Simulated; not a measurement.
# Charge state +1 of V_F in LiF (Fm-3m)

Aim: the structure, spin and electronic states of V_F in LiF (Fm-3m) with charge +1. The model is a cell of 64 host atoms with 1 F taken out.

Main program and level: unnamed code; plane-wave PAW DFT, PBEsol; relaxation and single points of a defect supercell at fixed charge in a uniform background.

## (1) The starting structure

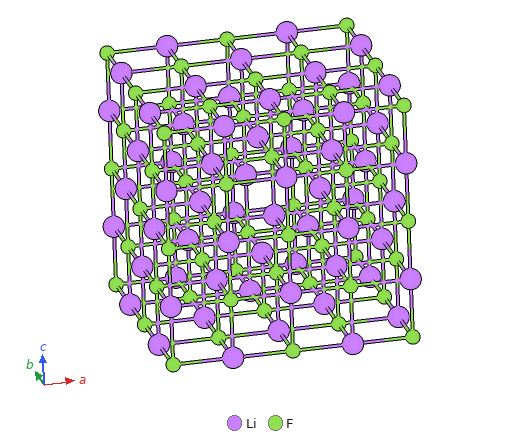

The starting structure, seen slightly off an axis (lithium purple, fluorine green). Some periodic images of atoms are drawn too.

The cell holds 63 atoms: 32 Li and 31 F. Cell: a = 8.013 Å, b = 8.013 Å, c = 8.013 Å, α = 90.0°, β = 90.0°, γ = 90.0°. It derives from LiF (space group Fm-3m). Nearest the centre at fractional (0.250, 0.500, 0.500): Li12 at 2.00 Å, Li27 at 2.00 Å, Li28 at 2.00 Å, Li19 at 2.00 Å, Li25 at 2.00 Å, Li56 at 2.00 Å, F14 at 2.83 Å, F8 at 2.83 Å. The cell carries charge +1.

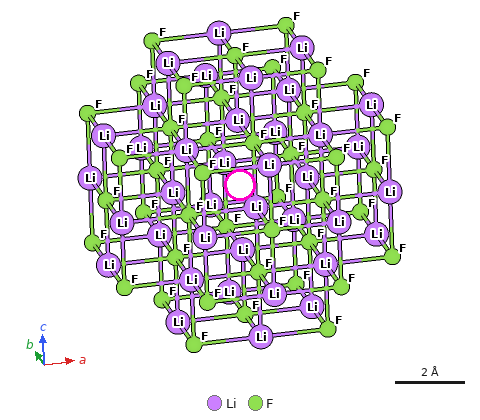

The atoms within 5 Å of the centre. A ring marks the centre wherever it is empty.

The host's dielectric constants go in as inputs: 2.09 for the electrons alone, 9.46 with the ions, from a response run on this crystal (DFPT, PBEsol) at that run's own cell.

The cell's shortest repeat is 8.0 Å.

## (2) Relaxation, PBEsol

Random displacements of about 0.05 Å break the site symmetry at the start, so that the relaxation can reach a distorted minimum if there is one. Forces are taken at one point at (¼, ¼, ¼). The cell holds 1 electron fewer than the neutral one, with a uniform background that keeps it neutral on the whole.

The input, qp1.relax/input.yaml:

```yaml
crystal:
  lattice:
    - [8.0131754, 0.0, 0.0]
    - [0.0, 8.0131754, 0.0]
    - [0.0, 0.0, 8.0131754]
  atoms:
    - { symbol: Li, position: [0.0, 0.0, 0.0] }
    - { symbol: Li, position: [0.0, 0.25, 0.25] }
    - { symbol: Li, position: [0.25, 0.0, 0.25] }
    - { symbol: Li, position: [0.25, 0.25, 0.0] }
    - { symbol: F, position: [0.0, 0.0, 0.25] }
    - { symbol: F, position: [0.0, 0.25, 0.0] }
    - { symbol: F, position: [0.25, 0.0, 0.0] }
    - { symbol: F, position: [0.25, 0.25, 0.25] }
    - { symbol: Li, position: [0.0, 0.0, 0.5] }
    - { symbol: Li, position: [0.0, 0.25, 0.75] }
    - { symbol: Li, position: [0.25, 0.0, 0.75] }
    - { symbol: Li, position: [0.25, 0.25, 0.5] }
    - { symbol: F, position: [0.0, 0.0, 0.75] }
    - { symbol: F, position: [0.0, 0.25, 0.5] }
    - { symbol: F, position: [0.25, 0.0, 0.5] }
    - { symbol: F, position: [0.25, 0.25, 0.75] }
    - { symbol: Li, position: [0.0, 0.5, 0.0] }
    - { symbol: Li, position: [0.0, 0.75, 0.25] }
    - { symbol: Li, position: [0.25, 0.5, 0.25] }
    - { symbol: Li, position: [0.25, 0.75, 0.0] }
    - { symbol: F, position: [0.0, 0.5, 0.25] }
    - { symbol: F, position: [0.0, 0.75, 0.0] }
    - { symbol: F, position: [0.25, 0.5, 0.0] }
    - { symbol: F, position: [0.25, 0.75, 0.25] }
    - { symbol: Li, position: [0.0, 0.5, 0.5] }
    - { symbol: Li, position: [0.0, 0.75, 0.75] }
    - { symbol: Li, position: [0.25, 0.5, 0.75] }
    - { symbol: Li, position: [0.25, 0.75, 0.5] }
    - { symbol: F, position: [0.0, 0.5, 0.75] }
    - { symbol: F, position: [0.0, 0.75, 0.5] }
    - { symbol: F, position: [0.25, 0.75, 0.75] }
    - { symbol: Li, position: [0.5, 0.0, 0.0] }
    - { symbol: Li, position: [0.5, 0.25, 0.25] }
    - { symbol: Li, position: [0.75, 0.0, 0.25] }
    - { symbol: Li, position: [0.75, 0.25, 0.0] }
    - { symbol: F, position: [0.5, 0.0, 0.25] }
    - { symbol: F, position: [0.5, 0.25, 0.0] }
    - { symbol: F, position: [0.75, 0.0, 0.0] }
    - { symbol: F, position: [0.75, 0.25, 0.25] }
    - { symbol: Li, position: [0.5, 0.0, 0.5] }
    - { symbol: Li, position: [0.5, 0.25, 0.75] }
    - { symbol: Li, position: [0.75, 0.0, 0.75] }
    - { symbol: Li, position: [0.75, 0.25, 0.5] }
    - { symbol: F, position: [0.5, 0.0, 0.75] }
    - { symbol: F, position: [0.5, 0.25, 0.5] }
    - { symbol: F, position: [0.75, 0.0, 0.5] }
    - { symbol: F, position: [0.75, 0.25, 0.75] }
    - { symbol: Li, position: [0.5, 0.5, 0.0] }
    - { symbol: Li, position: [0.5, 0.75, 0.25] }
    - { symbol: Li, position: [0.75, 0.5, 0.25] }
    - { symbol: Li, position: [0.75, 0.75, 0.0] }
    - { symbol: F, position: [0.5, 0.5, 0.25] }
    - { symbol: F, position: [0.5, 0.75, 0.0] }
    - { symbol: F, position: [0.75, 0.5, 0.0] }
    - { symbol: F, position: [0.75, 0.75, 0.25] }
    - { symbol: Li, position: [0.5, 0.5, 0.5] }
    - { symbol: Li, position: [0.5, 0.75, 0.75] }
    - { symbol: Li, position: [0.75, 0.5, 0.75] }
    - { symbol: Li, position: [0.75, 0.75, 0.5] }
    - { symbol: F, position: [0.5, 0.5, 0.75] }
    - { symbol: F, position: [0.5, 0.75, 0.5] }
    - { symbol: F, position: [0.75, 0.5, 0.5] }
    - { symbol: F, position: [0.75, 0.75, 0.75] }
  host:
    repeats: [2, 2, 2]
    atoms:
      - { symbol: Li, position: [0.0, 0.0, 0.0] }
      - { symbol: Li, position: [0.0, 0.5, 0.5] }
      # ... 6 more atoms of the perfect host
total_charge: 1
basis:
  ecutwfc: 420
  xc_grid: 2
hamiltonian:
  xc: pbesol
  pseudopotentials: { kind: paw, paw: { folder: soft_1 }, xc_functional: pbe }
kpoints:
  mp_grid: { grid: [1, 1, 1], shift: [0.25, 0.25, 0.25] }
scf:
  occupations: { method: fixed }
  max_iter: 60
output:
  forces: true
  charged_corrections:
    epsilon: 2.09
    static_epsilon: 9.46
    defect_position: [0.25, 0.5, 0.5]
relax:
  f_tol: 0.02
  max_steps: 80
  random_displacement: { amplitude: 0.05, seed: 1546 }
checkpoint:
  write: "../qp1.relax.run"
  compress: false
  write_wavefunctions: true
  write_every: 100000
```

On the command line:

```sh
$ dft run input.yaml --threads 4 --pin off --max-ram 7536MiB --backend cpu --events-out ev --progress --plain --runs-dir out
```

Numbers of over 12 decimals in the logs are rounded to 6 here.

Log:

```text
[... repeated set-up lines and file paths are left out, and long positions are rounded to six places ...]
Engine: dft, x86_64-unknown-linux-gnu
Pseudopotentials: kind: paw
Pseudopotential: Li, paw, valence charge 3, recommended cutoff 420 eV (normal), soft_1/Li.paw
Pseudopotential: F, paw, valence charge 7, recommended cutoff 420 eV (normal), soft_1/F.paw
Functional definition: PBEsol
  exchange = pbesol_x
  correlation = pbesol_c
Crystal: 63 atoms, lattice volume = 514.534 Å³
Basis set: ecut = 420 eV, 10059 PW (Γ), exchange–correlation on 108×108×108 points (8 copies of the dense FFT grid, shifted against one another)
Bands: 219, of which v1, the nominal top of the filled ones, is band 156 counted from 1 (155 counted from 0)
Symmetry: 1 space group operations
k-points: 1
Non-local potential: Li, projectors of the file, l = 0: 3, l = 1: 2, l = 2: 1
Non-local potential: F, projectors of the file, l = 0: 2, l = 1: 2, l = 2: 1
PAW form: soft (Blöchl's): semilocal exchange-correlation on the pseudo side does not see the compensation charge
PAW frozen core: F, regenerated for the run's functional, and the local potential with it (the file was generated under x = pbe(κ = 0.804, μ = 0.219515), c = pbe(β = 0.066725))
PAW one-centre angular grid: Li, 110 points (default); XC on 64 Gauss nodes
PAW one-centre angular grid: F, 110 points (default); XC on 64 Gauss nodes
Initial density: superposition of atomic densities (chi_scale 0.1, normalization cell, long waves kept (reshape's long-wave potential 0.37 eV rms))
Initial wavefunctions: pseudopotential atomic-orbital guess
Functional: x = pbesol(κ = 0.804, μ = 0.123457), c = pbesol(β = 0.046)
SCF iter   1: F=—  HF=-31407.854794 eV  |F-HF|=—  |Δ(HF+E_count)|=         —  Δρ=6.21e-2  dr2=1.10e1  ethr=3.10e-3  ⟨swp⟩=4.0  Hψ=657  notcnv=0  defer=59
preconditioner: auto → Resta (q_TF=auto, 2.510 Å⁻¹)  ε∞=2.7  [insulator: Δε(μ)=4.653 eV  Ē_g=19.626 eV  n_scr=146 (ndim 8)  ℏωp=25.8 eV  f_vac=0.000  ε∞_Penn≈2.7]
SCF iter   2: F=—  HF=-31409.902867 eV  |F-HF|=—  |Δ(HF+E_count)|=    2.05e0  Δρ=3.45e-2  dr2=3.52e0  ethr=3.10e-3  ⟨swp⟩=3.0  Hψ=325  notcnv=0  defer=58
SCF iter   3: F=—  HF=-31411.003377 eV  |F-HF|=—  |Δ(HF+E_count)|=    1.10e0  Δρ=1.68e-2  dr2=7.85e-1  ethr=1.13e-3  ⟨swp⟩=2.0  Hψ=258  notcnv=0  defer=61
SCF iter   4: F=—  HF=-31410.857775 eV  |F-HF|=—  |Δ(HF+E_count)|=   1.46e-1  Δρ=2.17e-3  dr2=1.72e-2  ethr=2.51e-4  ⟨swp⟩=2.0  Hψ=283  notcnv=0  defer=61
SCF iter   5: F=—  HF=-31410.878886 eV  |F-HF|=—  |Δ(HF+E_count)|=   2.11e-2  Δρ=9.79e-4  dr2=3.02e-3  ethr=5.51e-6  ⟨swp⟩=3.0  Hψ=320  notcnv=0  defer=61
SCF iter   6: F=—  HF=-31410.879222 eV  |F-HF|=—  |Δ(HF+E_count)|=   3.36e-4  Δρ=2.84e-4  dr2=3.87e-4  ethr=9.68e-7  ⟨swp⟩=2.0  Hψ=335  notcnv=0  defer=61
SCF iter   7: F=—  HF=-31410.879519 eV  |F-HF|=—  |Δ(HF+E_count)|=   2.97e-4  Δρ=6.88e-5  dr2=4.66e-5  ethr=1.24e-7  ⟨swp⟩=2.0  Hψ=277  notcnv=0  defer=61
SCF iter   8: F=-31410.879590 eV  HF=-31410.879593 eV  |F-HF|=2.86e-6  |Δ(HF+E_count)|=   7.41e-5  Δρ=4.77e-5  dr2=7.60e-6  ethr=3.21e-9  ⟨swp⟩=3.0  Hψ=537  notcnv=0
SCF 1 converged in 8 iterations: F = -31410.879590 eV  dr2 = 7.60e-6
  greatest PAW one-centre occupation: 1.000 electrons in one spin orbital (limit 2), on the Li atom at site 56 (counted from 0), in its partial waves of l = 0
relax step   1: F+E_penalty+E_count = -31410.87958994 eV  Δ(F+E_penalty+E_count) = +0.000e0 eV  max|allowed force component| = 1.716e0 eV/Å  Δτ_max = 0.0000 Å  (8 SCF iters, dr2 threshold 1.00e-5 eV, accepted)
[... the SCF cycles and remarks between the steps are left out from here to the last step ...]
relax step   2: F+E_penalty+E_count = -31412.09644850 eV  Δ(F+E_penalty+E_count) = -1.217e0 eV  max|allowed force component| = 7.088e-1 eV/Å  Δτ_max = 0.1429 Å  (6 SCF iters, dr2 threshold 1.00e-4 eV, accepted)
relax step   3: F+E_penalty+E_count = -31412.46730661 eV  Δ(F+E_penalty+E_count) = -3.709e-1 eV  max|allowed force component| = 6.225e-2 eV/Å  Δτ_max = 0.1027 Å  (6 SCF iters, dr2 threshold 3.14e-5 eV, accepted)
SCF iter   1: F=—  HF=-31412.470200 eV  |F-HF|=—  |Δ(HF+E_count)|=         —  Δρ=1.60e-3  dr2=6.79e-3  ethr=1.81e-5  ⟨swp⟩=5.0  Hψ=403  notcnv=0  defer=61
SCF iter   2: F=—  HF=-31412.471849 eV  |F-HF|=—  |Δ(HF+E_count)|=   1.65e-3  Δρ=8.44e-4  dr2=2.07e-3  ethr=2.18e-6  ⟨swp⟩=2.0  Hψ=228  notcnv=0  defer=61
SCF iter   3: F=—  HF=-31412.472523 eV  |F-HF|=—  |Δ(HF+E_count)|=   6.73e-4  Δρ=1.96e-4  dr2=1.18e-4  ethr=6.65e-7  ⟨swp⟩=2.0  Hψ=298  notcnv=0  defer=61
SCF iter   4: F=—  HF=-31412.472537 eV  |F-HF|=—  |Δ(HF+E_count)|=   1.45e-5  Δρ=4.96e-5  dr2=7.01e-6  ethr=3.79e-8  ⟨swp⟩=2.0  Hψ=289  notcnv=0  defer=54
SCF iter   5: F=—  HF=-31412.473078 eV  |F-HF|=—  |Δ(HF+E_count)|=   5.41e-4  Δρ=2.62e-5  dr2=1.81e-6  ethr=2.25e-9  ⟨swp⟩=2.0  Hψ=323  notcnv=0  defer=61
SCF iter   6: F=—  HF=-31412.473079 eV  |F-HF|=—  |Δ(HF+E_count)|=   9.82e-7  Δρ=1.15e-5  dr2=3.35e-7  ethr=5.79e-10  ⟨swp⟩=2.0  Hψ=302  notcnv=0  defer=61
SCF iter   7: F=-31412.473080 eV  HF=-31412.473080 eV  |F-HF|=4.35e-8  |Δ(HF+E_count)|=   2.67e-7  Δρ=4.43e-6  dr2=7.11e-8  ethr=3.21e-11  ⟨swp⟩=4.0  Hψ=548  notcnv=0
SCF 4 converged in 7 iterations: F = -31412.473080 eV  dr2 = 7.11e-8
relax step   4: F+E_penalty+E_count = -31412.47307955 eV  Δ(F+E_penalty+E_count) = -5.773e-3 eV  max|allowed force component| = 1.471e-3 eV/Å  Δτ_max = 0.0127 Å  (7 SCF iters, accepted)
NSCF: frozen V_eff on 1 k-points
the band table was solved once a step of the walk had ended and its energy, with any forces and stress, was formed, with the checks that follow a solve (1045 applications of the Hamiltonian). They found nothing against the state; [...]
SCF converged after 7 iterations
Free energy (F): -31412.473080 eV
Harris-Foulkes:  -31412.473080 eV  (|F-HF|=4.35e-8)
Internal energy: -31412.473080 eV  (E = F + TS)
E sigma→0 (E₀):  -31412.473080 eV
Fermi energy:    0.830106 eV
--- Per-component energies (eV) ---
  E_band       = -3720.240295
  E_kinetic    = 6692.956603
  E_local      = -20779.528400  (includes V_loc(G=0)·N_el)
  E_nonlocal   = 2091.311138
  E_hartree    = 7250.475776
  E_xc         = -2663.082144
  E_vxc        = -3440.230831  (∫ρ·V_xc dr)
  E_paw        = -6869.485899  (= ΣΔE_a)
  E_vpaw       = -2785.730130  (= ΣTr[D̂ρ^β])
  E_aug_tail   = 0.030725  (compensation charges beyond the density's cutoff)
  E_ewald      = -17136.466602
  E_core_change = 1.315723  (= ΣΔE_core)
  E_smearing   = -0.000000  (= −TS)
  E_closure    = -0.000000  (closes the sum)
  E_deformation_potential = 15.607207  (in the stress; not in F)
  Σ components = -31412.473080   (vs F -31412.473080, Δ=0.00e0)
--- Forces (eV/Å), atoms counted from 1 ---
  atom   1  Li     0.00094970    -0.00015178    -0.00030070
  atom   2  Li     0.00061127     0.00061063     0.00004004
  [... 5 atoms left out ...]
  atom   8  F     -0.00009869     0.00029074     0.00063297
  [... 3 atoms left out ...]
  atom  12  Li    -0.00109318     0.00091877    -0.00073560
  [... 1 atom left out ...]
  atom  14  F      0.00036579     0.00068349     0.00016230
  [... 4 atoms left out ...]
  atom  19  Li    -0.00072433    -0.00043531     0.00075539
  [... 4 atoms left out ...]
  atom  24  F     -0.00013894    -0.00082400     0.00044594
  atom  25  Li     0.00111119     0.00006841     0.00067772
  [... 1 atom left out ...]
  atom  27  Li     0.00027745     0.00024242    -0.00056538
  atom  28  Li     0.00033612    -0.00081429     0.00013339
  [... 2 atoms left out ...]
  atom  31  F     -0.00018009    -0.00054304     0.00009827
  [... 24 atoms left out ...]
  atom  56  Li    -0.00051106     0.00034379    -0.00093938
  [... 7 atoms left out ...]
  max |Σ_I F_I| component: 1.10e-4 eV/Å
--- Charged-cell corrections in eV (Makov–Payne, q = +1.000 e, ε = 9.460) ---
  F (periodic)     = -31412.473080  (uncorrected; the corrections below are reported, never added to it)
  E_corr1          = +0.269483  (monopole, q²α_M/2εL)
  F Makov-Payne    = -31412.203597  (F + E_corr1; no measured alignment; for a localised charge, not one spread in a band: unchecked)
  no potential alignment in this run, which stands beside a crystal: run the host's input off dft write-host-input, and read the two finished runs by dft place-levels (neither reads a slab, a wire or a sheet, whose cell leaves a vacuum)
--- Band table (eV) ---
  k-point 0: bands = ["-39.3842", "-39.3746", "-39.3745", "-39.3717", [... 211 left out ...] "18.1784", "18.3090", "18.5121", "18.5124"]
--- Relaxed structure (4 steps of the walk, 4 accepted, 0 SCFs on fresh bases) ---
  F+E_penalty+E_count = -31412.47307955 eV   max|allowed force component| = 1.471e-3 eV/Å
  atoms:
    - { symbol: Li, position: [-0.001456, -0.000666, 0.000382] }
    - { symbol: Li, position: [0.000134, 0.249400, 0.250458] }
    [... 5 atoms left out ...]
    - { symbol: F, position: [0.250091, 0.255374, 0.256394] }
    [... 3 atoms left out ...]
    - { symbol: Li, position: [0.250129, 0.226149, 0.500383] }
    [... 1 atom left out ...]
    - { symbol: F, position: [0.006110, 0.255350, 0.500364] }
    [... 4 atoms left out ...]
    - { symbol: Li, position: [0.250116, 0.499348, 0.227185] }
    [... 4 atoms left out ...]
    - { symbol: F, position: [0.250079, 0.743348, 0.256362] }
    - { symbol: Li, position: [-0.023120, 0.499300, 0.500305] }
    [... 1 atom left out ...]
    - { symbol: Li, position: [0.250051, 0.499323, 0.773539] }
    - { symbol: Li, position: [0.250063, 0.772525, 0.500360] }
    [... 2 atoms left out ...]
    - { symbol: F, position: [0.250072, 0.743295, 0.744312] }
    [... 24 atoms left out ...]
    - { symbol: Li, position: [0.523245, 0.499342, 0.500443] }
    [... 7 atoms left out ...]
```

Elapsed: 18 s, on 4 threads of AMD EPYC 7B13 (Zen 3), shared host; peak memory 0.96 GiB.

The steps of the relaxation:

| step | energy less that of the first step (eV) | largest force component (eV/Å) |
| --- | --- | --- |
| 1 | 0.0000 | 1.7164 |
| 2 | -1.2169 | 0.7088 |
| 3 | -1.5877 | 0.0622 |
| 4 | -1.5935 | 0.0015 |

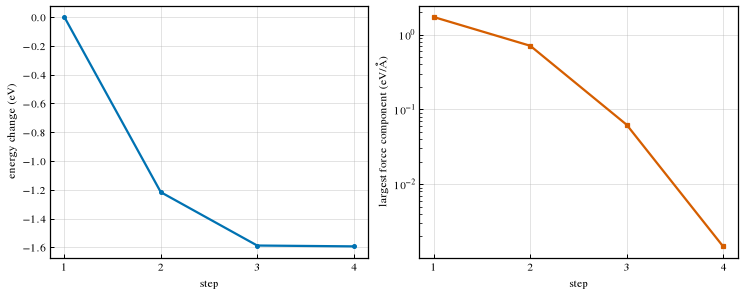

Energy and largest force along the relaxation.

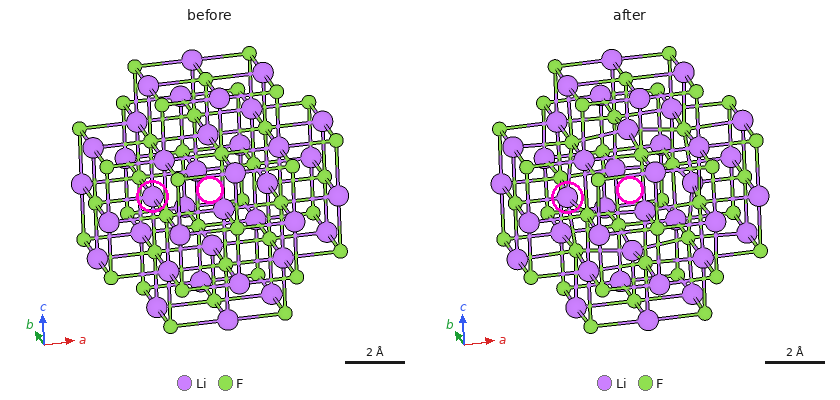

Before and after: the atoms that start within 5 Å of the centre. Li25, which moves most, is ringed if it is among them. A ring with no atom in it marks the empty centre.

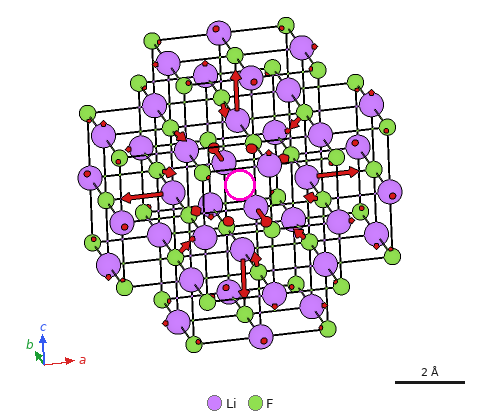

Displacements in the relaxation from the typed sites near the centre, exaggerated, the mean shift taken out; the longest in the cell stands for 0.19 Å. A ring marks the centre wherever it is empty.

The atoms that moved most (Å, from the sites as typed, ahead of the random displacement, the mean shift of all atoms taken out):

| atom | dx | dy | dz | length |
| --- | --- | --- | --- | --- |
| Li25 | -0.186 | 0.000 | 0.000 | 0.186 |
| Li28 | 0.000 | 0.186 | 0.000 | 0.186 |
| Li19 | 0.000 | 0.000 | -0.186 | 0.186 |
| Li12 | 0.000 | -0.186 | 0.000 | 0.186 |
| Li27 | 0.000 | 0.000 | 0.186 | 0.186 |
| Li56 | 0.186 | 0.000 | 0.001 | 0.186 |
| F31 | 0.000 | -0.048 | -0.049 | 0.069 |
| F60 | -0.048 | 0.000 | -0.048 | 0.068 |

The largest force component ends at 0.0015 eV/Å, within the tolerance of 0.02 eV/Å. The energy fell by 1.59 eV, counted from the randomly displaced start.

Neighbours of the ideal centre at the end:

| atom | distance (Å) |
| --- | --- |
| Li28 | 2.184 |
| Li19 | 2.186 |
| Li25 | 2.189 |
| Li56 | 2.190 |
| Li27 | 2.192 |
| Li12 | 2.194 |
| F24 | 2.759 |
| F30 | 2.761 |
| F61 | 2.761 |
| F21 | 2.762 |
| F31 | 2.763 |
| F52 | 2.763 |
| F8 | 2.766 |
| F29 | 2.767 |
| F60 | 2.767 |
| F14 | 2.768 |

(Part 1 of 2 ends here.)

[Logs are printed without paths, hosts, clocks, repeated set-up lines and the standing remarks that a program may print on its own settings, such as how far it seeks lower states.]

[Hosts, paths, dates, database ids (printed as entryN), source tags and the programs' standing remarks are cut or masked in the printed files.]

[A defect's name tells the site on which it was built; relaxed atoms can leave that site.]

[For some hosts the program warned that the k-mesh of the response run may be too coarse for force constants and the static dielectric constant; such warnings are not shown here.]
